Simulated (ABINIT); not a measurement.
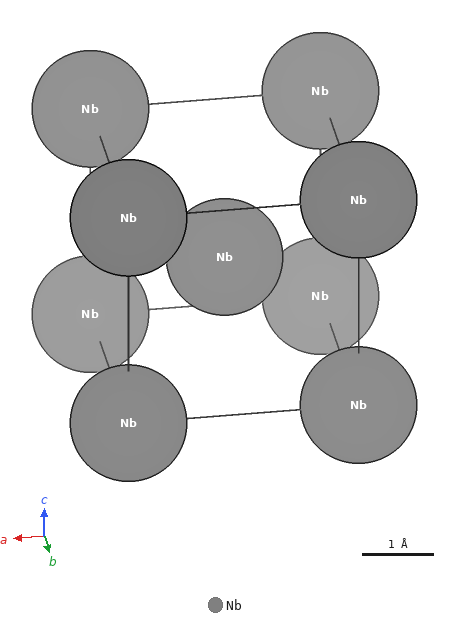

*The input geometry (spheres-only view of the cell 2 times as large as that of the calculation, set on its symmetry axes, seen at an oblique angle). An atom can appear more than once, as a periodic image.*

**Run report: Nb, geometry relaxation (part 1 of 2)**

- system: Nb (Im-3m, 1 atom in the cell)
- method: Kohn-Sham DFT of a periodic cell, LDA, HGH LDA, no spin polarisation (ABINIT 10.8.3)

The structure derives from an entry of the Crystallography Open Database.

Output:
```
.Version 10.8.3 of ABINIT
 Symmetries : space group Im -3 m (#229); Bravais cI (body-center cubic)
================================================================================
 Values of the parameters that define the memory need of the present run
     intxc =       0    ionmov =       2      iscf =       7    lmnmax =       6
     lnmax =       6     mgfft =      24  mpssoang =       3    mqgrid =    3001
     natom =       1  nloc_mem =       1    nspden =       1   nspinor =       1
    nsppol =       1      nsym =      48    n1xccc =       0    ntypat =       1
    occopt =       3   xclevel =       1
       mpw =         583          nfft =       13824          nkpt =          29
================================================================================
================================================================================

--------------------------------------------------------------------------------
------------- Echo of variables that govern the present computation ------------
--------------------------------------------------------------------------------
 -outvars: echo values of preprocessed input variables --------
            acell      1.8897261259E+00  1.8897261259E+00  1.8897261259E+00 Bohr
              amu      9.29063800E+01
          chkprim           0
      chksymtnons           0
          dilatmx      1.08000000E+00
             ecut      1.80000000E+01 Hartree
           ecutsm      5.00000000E-01 Hartree
           ionmov           2
              ixc           7
         kptrlatt        8    0    0      0    8    0      0    0    8
          kptrlen      4.35702201E+01
            natom           1
            nband           7
            ngfft          24      24      24
             nkpt          29
            nstep          80
             nsym          48
            ntime          50
           ntypat           1
           occopt           3
          optcell           2
           prtden           0
        prtebands           0
           prteig           0
            prtwf           0
            rprim     -1.6639500000E+00  1.6639500000E+00  1.6639500000E+00
                       1.6639500000E+00 -1.6639500000E+00  1.6639500000E+00
                       1.6639500000E+00  1.6639500000E+00 -1.6639500000E+00
          spgroup         229
           tolmxf      2.00000000E-05
           tolsym      1.00000000E-06
           tolvrs      1.00000000E-12
           tsmear      1.83747000E-03 Hartree
            typat      1
            znucl       41.00000

================================================================================

 chkinp: Checking input parameters for consistency.

================================================================================
== DATASET  1 ==================================================================

--- !DatasetInfo
iteration_state: {dtset: 1, }
dimensions: {natom: 1, nkpt: 29, mband: 7, nsppol: 1, nspinor: 1, nspden: 1, mpw: 583, }
cutoff_energies: {ecut:  18.0, pawecutdg:  -1.0, }
electrons: {nelect:   5.00000000E+00, charge:   0.00000000E+00, occopt:   3.00000000E+00, tsmear:   1.83747000E-03, }
meta: {optdriver: 0, ionmov: 2, optcell: 2, iscf: 7, paral_kgb: 0, }
...

 Exchange-correlation functional for the present dataset will be:
  LDA: Perdew-Wang 92 LSD fit to Ceperley-Alder data - ixc=7
  J.P.Perdew and Y.Wang, PRB 45, 13244 (1992)

 Real(R)+Recip(G) space primitive vectors, cartesian coordinates (Bohr,Bohr^-1):
 R(1)= -3.1444098  3.1444098  3.1444098  G(1)=  0.0000000  0.1590124  0.1590124
 R(2)=  3.1444098 -3.1444098  3.1444098  G(2)=  0.1590124  0.0000000  0.1590124
 R(3)=  3.1444098  3.1444098 -3.1444098  G(3)=  0.1590124  0.1590124  0.0000000
 Unit cell volume ucvol=  1.2435905E+02 bohr^3
 Angles (23,13,12)=  1.09471221E+02  1.09471221E+02  1.09471221E+02 degrees

 getcut: wavevector=  0.0000  0.0000  0.0000  ngfft=  24  24  24
         ecut(hartree)=     20.995   => boxcut(ratio)=   2.13642

--- Pseudopotential description ------------------------------------------------
- pspini: atom type   1  psp file is ./Nb.hgh
  41.00000   5.00000     10605                znucl, zion, pspdat
    3    1    2    0      2001   0.00000      pspcod,pspxc,lmax,lloc,mmax,r2well

 pspatm : COMMENT -
  the projectors are not normalized,
  so that the KB energies are not consistent with
  definition in PRB44, 8503 (1991).
  However, this does not influence the results obtained hereafter.

   2.02507313E+02                                ecore*ucvol(ha*bohr**3)
--------------------------------------------------------------------------------

================================================================================

=== [ionmov= 2] Broyden-Fletcher-Goldfarb-Shanno method (forces)
================================================================================

--- Iteration: ( 1/50) Internal Cycle: (1/1)
--------------------------------------------------------------------------------

---SELF-CONSISTENT-FIELD CONVERGENCE--------------------------------------------

--- !BeginCycle
iteration_state: {dtset: 1, itime: 1, icycle: 1, }
solver: {iscf: 7, nstep: 80, nline: 4, wfoptalg: 0, }
tolerances: {tolvrs: 1.00E-12, }
...

     iter   Etot(hartree)      deltaE(h)  residm     vres2
 ETOT  1  -5.1931022649243    -5.193E+00 7.790E-02 1.527E+01
 ETOT  2  -5.2074928028735    -1.439E-02 6.333E-03 1.888E-02
 ETOT  3  -5.2074937603600    -9.575E-07 8.741E-04 3.983E-04
 ETOT  4  -5.2074938549155    -9.456E-08 2.353E-04 1.192E-06
 ETOT  5  -5.2074938552303    -3.149E-10 6.089E-05 1.807E-08
 ETOT  6  -5.2074938552361    -5.829E-12 4.192E-05 6.786E-11
 ETOT  7  -5.2074938552362    -6.484E-14 1.560E-05 1.051E-12
 ETOT  8  -5.2074938552362     3.553E-15 1.163E-05 2.346E-15

 At SCF step    8       vres2   =  2.35E-15 < tolvrs=  1.00E-12 =>converged.

 Cartesian components of stress tensor (hartree/bohr^3)
  sigma(1 1)=  4.22426363E-04  sigma(3 2)=  0.00000000E+00
  sigma(2 2)=  4.22426363E-04  sigma(3 1)=  0.00000000E+00
  sigma(3 3)=  4.22426363E-04  sigma(2 1)=  0.00000000E+00

--- !ResultsGS
iteration_state: {dtset: 1, itime: 1, icycle: 1, }
comment   : Summary of ground state results
lattice_vectors:
- [ -3.1444098,   3.1444098,   3.1444098, ]
- [  3.1444098,  -3.1444098,   3.1444098, ]
- [  3.1444098,   3.1444098,  -3.1444098, ]
lattice_lengths: [   5.44628,    5.44628,    5.44628, ]
lattice_angles: [109.471, 109.471, 109.471, ] # degrees, (23, 13, 12)
lattice_volume:   1.2435905E+02
convergence: {deltae:  3.553E-15, res2:  2.346E-15, residm:  1.163E-05, diffor: null, }
etotal    :  -5.20749386E+00
entropy   :   0.00000000E+00
fermie    :   5.80771371E-02
cartesian_stress_tensor: # hartree/bohr^3
- [  4.22426363E-04,   0.00000000E+00,   0.00000000E+00, ]
- [  0.00000000E+00,   4.22426363E-04,   0.00000000E+00, ]
- [  0.00000000E+00,   0.00000000E+00,   4.22426363E-04, ]
pressure_GPa:  -1.2428E+01
xred      :
- [  0.0000E+00,   0.0000E+00,   0.0000E+00, Nb]
cartesian_forces: # hartree/bohr
- [ -0.00000000E+00,  -0.00000000E+00,  -0.00000000E+00, ]
force_length_stats: {min:   0.00000000E+00, max:   0.00000000E+00, mean:   0.00000000E+00, }
...

 Integrated electronic density in atomic spheres:
 ------------------------------------------------
 Atom  Sphere_radius  Integrated_density
    1        2.00000          1.96330087

---OUTPUT-----------------------------------------------------------------------

 Cartesian coordinates (xcart) [bohr]
  0.00000000000000E+00  0.00000000000000E+00  0.00000000000000E+00
 Reduced coordinates (xred)
  0.00000000000000E+00  0.00000000000000E+00  0.00000000000000E+00
 Cartesian forces (fcart) [Ha/bohr]; max,rms= 0.00000E+00 0.00000E+00 (free atoms)
 -0.00000000000000E+00 -0.00000000000000E+00 -0.00000000000000E+00
 Gradient of E wrt nuclear positions in reduced coordinates (gred)
 -0.00000000000000E+00 -0.00000000000000E+00 -0.00000000000000E+00
 Scale of Primitive Cell (acell) [bohr]
  1.88972612590778E+00  1.88972612590778E+00  1.88972612590778E+00
 Real space primitive translations (rprimd) [bohr]
 -3.14440978720425E+00  3.14440978720425E+00  3.14440978720425E+00
  3.14440978720425E+00 -3.14440978720425E+00  3.14440978720425E+00
  3.14440978720425E+00  3.14440978720425E+00 -3.14440978720425E+00
 Unitary Cell Volume (ucvol) [Bohr^3]=  1.24359053931733E+02
 Angles (23,13,12)= [degrees]
  1.09471220634491E+02  1.09471220634491E+02  1.09471220634491E+02
 Lengths [Bohr]
  5.44627751125461E+00  5.44627751125461E+00  5.44627751125461E+00
 Stress tensor in cartesian coordinates (strten) [Ha/bohr^3]
  4.22426363124704E-04  0.00000000000000E+00  0.00000000000000E+00
  0.00000000000000E+00  4.22426363124699E-04  0.00000000000000E+00
  0.00000000000000E+00  0.00000000000000E+00  4.22426363124702E-04
 Total energy (etotal) [Ha]= -5.20749385523621E+00

--- Iteration: ( 2/50) Internal Cycle: (1/1)
--------------------------------------------------------------------------------

---SELF-CONSISTENT-FIELD CONVERGENCE--------------------------------------------

--- !BeginCycle
iteration_state: {dtset: 1, itime: 2, icycle: 1, }
solver: {iscf: 7, nstep: 80, nline: 4, wfoptalg: 0, }
tolerances: {tolvrs: 1.00E-12, }
...

     iter   Etot(hartree)      deltaE(h)  residm     vres2
 ETOT  1  -5.2089770009078    -5.209E+00 6.647E+05 1.333E-03
 ETOT  2  -5.2090215177004    -4.452E-05 5.521E-01 5.793E-05
 ETOT  3  -5.2090215436116    -2.591E-08 1.555E-02 1.439E-06
 ETOT  4  -5.2090215440880    -4.765E-10 1.736E-04 3.312E-08
 ETOT  5  -5.2090215441007    -1.263E-11 1.161E-07 4.716E-11
 ETOT  6  -5.2090215441007    -4.086E-14 1.883E-06 8.826E-14

 At SCF step    6       vres2   =  8.83E-14 < tolvrs=  1.00E-12 =>converged.

 Cartesian components of stress tensor (hartree/bohr^3)
  sigma(1 1)=  2.25998419E-04  sigma(3 2)=  0.00000000E+00
  sigma(2 2)=  2.25998419E-04  sigma(3 1)=  0.00000000E+00
  sigma(3 3)=  2.25998419E-04  sigma(2 1)=  0.00000000E+00

--- !ResultsGS
iteration_state: {dtset: 1, itime: 2, icycle: 1, }
comment   : Summary of ground state results
lattice_vectors:
- [ -3.1045613,   3.1045613,   3.1045613, ]
- [  3.1045613,  -3.1045613,   3.1045613, ]
- [  3.1045613,   3.1045613,  -3.1045613, ]
lattice_lengths: [   5.37726,    5.37726,    5.37726, ]
lattice_angles: [109.471, 109.471, 109.471, ] # degrees, (23, 13, 12)
lattice_volume:   1.1969079E+02
convergence: {deltae: -4.086E-14, res2:  8.826E-14, residm:  1.883E-06, diffor: null, }
etotal    :  -5.20902154E+00
entropy   :   0.00000000E+00
fermie    :   6.38962402E-02
cartesian_stress_tensor: # hartree/bohr^3
- [  2.25998419E-04,   0.00000000E+00,   0.00000000E+00, ]
- [  0.00000000E+00,   2.25998419E-04,   0.00000000E+00, ]
- [  0.00000000E+00,   0.00000000E+00,   2.25998419E-04, ]
pressure_GPa:  -6.6491E+00
xred      :
- [  0.0000E+00,   0.0000E+00,   0.0000E+00, Nb]
cartesian_forces: # hartree/bohr
- [ -0.00000000E+00,  -0.00000000E+00,  -0.00000000E+00, ]
force_length_stats: {min:   0.00000000E+00, max:   0.00000000E+00, mean:   0.00000000E+00, }
...

 Integrated electronic density in atomic spheres:
 ------------------------------------------------
 Atom  Sphere_radius  Integrated_density
    1        2.00000          1.98136333

---OUTPUT-----------------------------------------------------------------------

 Cartesian coordinates (xcart) [bohr]
  0.00000000000000E+00  0.00000000000000E+00  0.00000000000000E+00
 Reduced coordinates (xred)
  0.00000000000000E+00  0.00000000000000E+00  0.00000000000000E+00
 Cartesian forces (fcart) [Ha/bohr]; max,rms= 0.00000E+00 0.00000E+00 (free atoms)
 -0.00000000000000E+00 -0.00000000000000E+00 -0.00000000000000E+00
 Gradient of E wrt nuclear positions in reduced coordinates (gred)
 -0.00000000000000E+00 -0.00000000000000E+00 -0.00000000000000E+00
 Scale of Primitive Cell (acell) [bohr]
  5.37725797520520E+00  5.37725797520520E+00  5.37725797520520E+00
 Real space primitive translations (rprimd) [bohr]
 -3.10456133948678E+00  3.10456133948678E+00  3.10456133948678E+00
  3.10456133948678E+00 -3.10456133948678E+00  3.10456133948678E+00
  3.10456133948678E+00  3.10456133948678E+00 -3.10456133948678E+00
 Unitary Cell Volume (ucvol) [Bohr^3]=  1.19690788025652E+02
 Angles (23,13,12)= [degrees]
  1.09471220634491E+02  1.09471220634491E+02  1.09471220634491E+02
 Lengths [Bohr]
  5.37725797520520E+00  5.37725797520520E+00  5.37725797520520E+00
 Stress tensor in cartesian coordinates (strten) [Ha/bohr^3]
  2.25998419096766E-04  0.00000000000000E+00  0.00000000000000E+00
  0.00000000000000E+00  2.25998419096768E-04  0.00000000000000E+00
  0.00000000000000E+00  0.00000000000000E+00  2.25998419096766E-04
 Total energy (etotal) [Ha]= -5.20902154410069E+00

 Difference of energy with previous step (new-old):
           Absolute (Ha)=-1.52769E-03
           Relative     =-2.93321E-04

--- Iteration: ( 3/50) Internal Cycle: (1/1)
--------------------------------------------------------------------------------

---SELF-CONSISTENT-FIELD CONVERGENCE--------------------------------------------

--- !BeginCycle
iteration_state: {dtset: 1, itime: 3, icycle: 1, }
solver: {iscf: 7, nstep: 80, nline: 4, wfoptalg: 0, }
tolerances: {tolvrs: 1.00E-12, }
...

     iter   Etot(hartree)      deltaE(h)  residm     vres2
 ETOT  1  -5.2095384711070    -5.210E+00 7.758E-05 1.783E-03
 ETOT  2  -5.2095389747709    -5.037E-07 4.873E-06 3.550E-05
 ETOT  3  -5.2095389884291    -1.366E-08 4.816E-08 4.643E-07
 ETOT  4  -5.2095389886607    -2.316E-10 2.451E-08 1.729E-09
 ETOT  5  -5.2095389886613    -6.093E-13 7.915E-10 5.976E-12
 ETOT  6  -5.2095389886613    -2.665E-15 3.991E-10 6.153E-15

 At SCF step    6       vres2   =  6.15E-15 < tolvrs=  1.00E-12 =>converged.

 Cartesian components of stress tensor (hartree/bohr^3)
  sigma(1 1)= -1.94349578E-05  sigma(3 2)=  0.00000000E+00
  sigma(2 2)= -1.94349578E-05  sigma(3 1)=  0.00000000E+00
  sigma(3 3)= -1.94349578E-05  sigma(2 1)=  0.00000000E+00
```

Launch command: `abinit run.abi > log 2>&1`.
